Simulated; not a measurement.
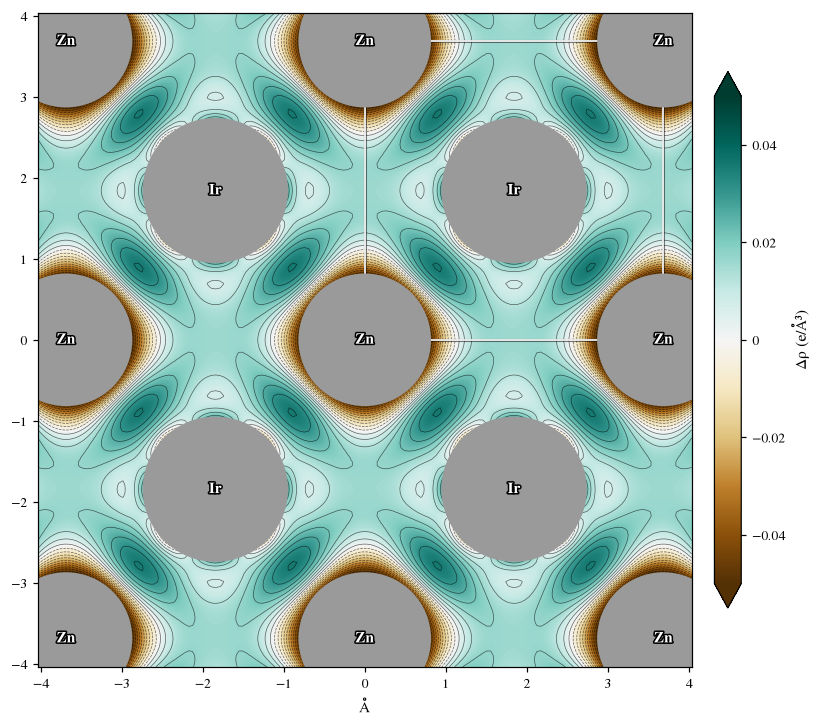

The picture shows: Zn₃Ir. Deformation density (self-consistent density less superposed neutral spherical atoms): a map on the (001) plane of the conventional cell, with grey discs over the atomic cores. Cores are masked to 0.8 Å (Zn) and 0.9 Å (Ir).

Space group I4/mmm; the calculation finds a residual pressure of about −3 GPa at this fixed cell. The cell comes from a database of computed structures, not from a measurement.

These are results of an electronic-structure code, DFT PBEsol, scalar-relativistic, plane waves, PAW, not measurements.

Core electrons are frozen (PAW), so the fields are smoothed inside the atomic spheres.

Question: What does the deformation density say about the bonding?

Answer: Zn–Zn (2.61 Å): Δρ is +0.009 e/Å³ at the midpoint (this contact isn't in the plane drawn). Ir–Zn (2.61 Å): Δρ is +0.04 e/Å³ at the midpoint. Over the whole cell, outside the masked cores, the largest gain, 0.04 e/Å³, lies 1.5 Å from an iridium nucleus and 1.6 Å from a zinc one, and the largest loss lies at the edge of the masked core of Zn. In all about 0.17 e an atom is rearranged against the free atoms. Bader charges: Zn +0.29 to +0.38 and Ir −0.96 e. Among metals such charges hang on how the charge between the atoms is shared out.

Timing: the run behind this (4 atoms in its input) took 79 s (wall time) on one thread of Arm Neoverse N1, with a peak memory of 0.42 GiB. Launch command: `dft run input.yaml --threads 1 --pin off --max-ram 2560MiB --backend cpu --events-out ev --progress --plain --runs-dir out`. The host was shared, and the program was a development build.
